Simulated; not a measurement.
**Energy of YbAl3 along a strain of the cell**

System: YbAl3 (Pm-3m, 4 atoms in the cell).
Method: Kohn-Sham DFT of a periodic cell, PBEsol, all-electron LAPW, scalar-relativistic, spin-polarised.

The 5 runs differ only in the geometry, by a strain of the cell at fixed fractional positions. Against run 3, the strain is εxx = η and εyy = η. The structure derives from a Materials Project entry.

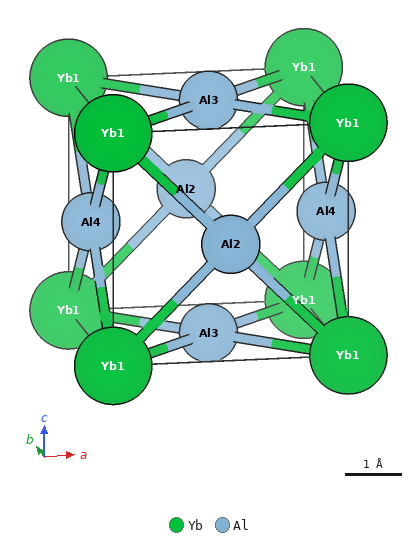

Figure 1. The structure of run 3 (ball-and-stick view of the cell of the calculation, seen slightly off an axis; atoms are numbered from 1 in the order of the input).

### Input of run 3
```yaml
crystal:
  lattice:
    - [4.2921, 0.0, 0.0]
    - [0.0, 4.2921, 0.0]
    - [0.0, 0.0, 4.2921]
  atoms:
    - { symbol: Yb, position: [0.0, 0.0, 0.0], spin: 1.0 }
    - { symbol: Al, position: [0.5, 0.0, 0.5] }
    - { symbol: Al, position: [0.5, 0.5, 0.0] }
    - { symbol: Al, position: [0.0, 0.5, 0.5] }
kpoints:
  mp_grid: { grid: [6, 6, 6] }
scf:
  occupations: { method: fermi_dirac, width: 0.05 }
hamiltonian:
  xc: pbesol
  pseudopotentials: { kind: all_electron, lapw: { basis_error: 0.002 } }
magnetization:
  spin_polarized: true
output:
  forces: true
  stress: true
  eigenvalues: true
```

Command:
```bash
dft run input.yaml --threads 4 --pin off --max-ram 12288MiB --backend cpu --events-out ev --progress --plain --runs-dir out
```

Run 4 differs from it as follows:
```diff
-    - [4.2921, 0.0, 0.0]
-    - [0.0, 4.2921, 0.0]
+    - [4.377942, 0.0, 0.0]
+    - [0.0, 4.377942, 0.0]
```

### Results, with one run withheld

```tsv
run	strain parameter η (%)	free energy per atom, from the lowest run given (meV)	pressure (GPa)
1	−4.0000	0.51	0.32
2	−2.0000	0.00	−2.62
3	0.0000	16.88	−4.99
4	2.0000	?	?
5	4.0000	91.76	−8.30
```

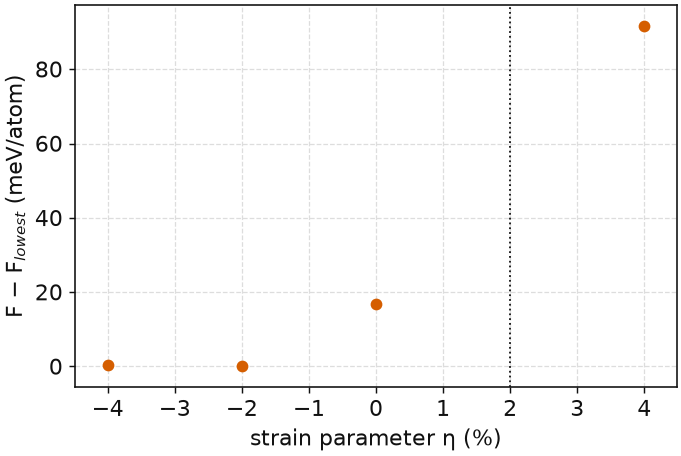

Figure 2. Free energy per atom of the runs given; the dotted line marks run 4.

What should run 4 give?

A quadratic polynomial in the coordinate, fitted to the 4 runs given, misses them by at most 0.80 meV per atom. With x = η + 0.5000, it reads F = 11.014 + 9.5966 x + 1.8598 x² (meV per atom). At run 4 it gives 46.63 meV per atom, and the run itself gives 48.37. The fit has its minimum at η = −3.0800 %. So low a polynomial doesn't follow these energies more closely.

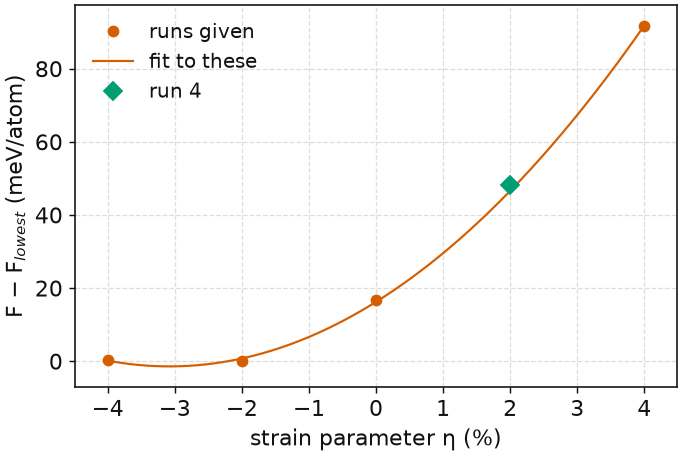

Figure 3. The fit and the withheld run.

### Output, shortened to warnings, some set-up lines, iterations and results (run 4)
```
WARN: the starting moments were not kept: the SCF closed with an absolute magnetisation of 3.5e-6 μB, where they sum to 1 μB in size (1 site). That is at most 0.1 of that sum. Measured as dr2_m measures the in/out step, that magnetisation stands 5.1e-13 eV from none, at or under the dr2_threshold of 1.0e-7 eV: it is no larger than a step whose dr2_m would equal this threshold. The system may hold …
Basis set: ecut = 188.54284137642568 eV, 461 PW (Γ), exchange–correlation at level 2
Symmetry: 16 space group operations
k-points: 40 of 216
Initial density: superposition of atomic densities (chi_scale 0.1, normalization cell)
[...]
SCF iter   1: F=—  HF=-402219.521598 eV  |F-HF|=—  |Δ(HF+E_count)|=         —  Δρ=9.34e-2 (↑3.01e-2 ↓9.34e-2)  dr2=2.44e1  dr2_m=1.58e0  M=5.235 μB ∫|m|=5.303 μB  β_m=1.00  …
SCF iter   2: F=—  HF=-402328.390472 eV  |F-HF|=—  |Δ(HF+E_count)|=    1.09e2  Δρ=1.10e-1 (↑5.11e-2 ↓1.10e-1)  dr2=5.87e1  dr2_m=1.17e0  M=1.382 μB ∫|m|=1.687 μB  β_m=0.30  …
SCF iter   3: F=—  HF=-402236.107941 eV  |F-HF|=—  |Δ(HF+E_count)|=    9.23e1  Δρ=5.84e-2 (↑2.69e-2 ↓5.84e-2)  dr2=5.23e0  dr2_m=1.20e0  M=0.361 μB ∫|m|=0.437 μB  β_m=0.30  …
SCF iter   4: F=—  HF=-402222.496841 eV  |F-HF|=—  |Δ(HF+E_count)|=    1.36e1  Δρ=4.42e-2 (↑2.04e-2 ↓4.42e-2)  dr2=3.12e0  dr2_m=6.76e-1  M=0.143 μB ∫|m|=0.240 μB  β_m=0.30  …
SCF iter   5: F=—  HF=-402212.589311 eV  |F-HF|=—  |Δ(HF+E_count)|=    9.91e0  Δρ=3.12e-2 (↑1.55e-2 ↓3.12e-2)  dr2=1.37e0  dr2_m=3.60e-1  M=0.075 μB ∫|m|=0.139 μB  β_m=0.30  …
[... 26 lines ...]
SCF iter  32: F=—  HF=-402209.689376 eV  |F-HF|=—  |Δ(HF+E_count)|=   3.19e-7  Δρ=1.03e-5 (↑1.03e-5 ↓5.15e-6)  dr2=3.97e-7  dr2_m=1.21e-8  M=-0.000 μB ∫|m|=0.001 μB  β_m=0.65 …
SCF iter  33: F=—  HF=-402209.689376 eV  |F-HF|=—  |Δ(HF+E_count)|=   1.86e-7  Δρ=2.35e-6 (↑2.26e-6 ↓2.35e-6)  dr2=3.36e-8  dr2_m=3.41e-11  M=0.000 μB ∫|m|=0.000 μB  β_m=0.82 …
SCF iter  34: F=—  HF=-402209.689376 eV  |F-HF|=—  |Δ(HF+E_count)|=   9.31e-9  Δρ=1.80e-6 (↑1.80e-6 ↓1.56e-6)  dr2=2.61e-8  dr2_m=2.13e-11  M=-0.000 μB ∫|m|=0.000 μB  …
SCF iter  35: F=-402209.689376 eV  HF=-402209.689376 eV  |F-HF|=1.62e-8  |Δ(HF+E_count)|=  2.33e-10  Δρ=6.52e-7 (↑6.52e-7 ↓6.28e-7)  dr2=4.62e-9  dr2_m=2.30e-13  M=-0.000 μB …
SCF 1 converged in 35 iterations: F = -402209.689376 eV  dr2 = 4.62e-9
WARN: the starting moments were not kept: the SCF closed with an absolute magnetisation of 3.5e-6 μB, where they sum to 1 μB in size (1 site). That is at most 0.1 of that sum. Measured as dr2_m measures the in/out step, that magnetisation stands 5.1e-13 eV from none, at or under the dr2_threshold …
SCF converged after 35 iterations
Magnetization: -0.0000 μB (33.5000 up, 33.5000 down)
Absolute magnetization: 0.0000 μB (∫|ρ↑−ρ↓|)
Spin contamination: 0.0000 ħ² per cell (⟨S²⟩ above its minimum at these occupations)
Per-site moments (μB) at R_I (Å): [(-2.4301080117083984e-6, 1.8368422619003266), (1.603484633960761e-8, 1.2286306806135787), (4.68238781081709e-11, 1.2286306806135787), (1.603484633960761e-8, 1.2286306806135787)]
Free energy (F): -402209.689376 eV
Harris-Foulkes:  -402209.689376 eV  (|F-HF|=1.62e-8)
Internal energy: -402209.668692 eV  (E = F + TS)
E sigma→0 (E₀):  -402209.679034 eV
Entropy (-TS):   -0.020684 eV (-5.171 meV/atom)
Fermi energy:    10.470438 eV
--- Per-component energies (eV) ---
  E_band       = -3111.441551
  E_kinetic    = 442652.948664
  E_xc         = -9361.579868
  E_electrostatic = -835501.037488  (all electrons and nuclei)
  E_smearing   = -0.020684  (= −TS)
  E_closure    = 0.000000  (closes the sum)
[...]
```

The program warns: some starting moments were not kept. Points of doubt noted for this run: open f shell may end high.

Cost: 5 timed runs behind this (PBEsol single point; inputs of 4 atoms) took 2.7 to 5.8 min of wall time each (median 3.9 min), on 4 threads of Intel Xeon at 2.5 GHz (Skylake/Cascade Lake). The hosts were shared with other jobs. The program was a development build.
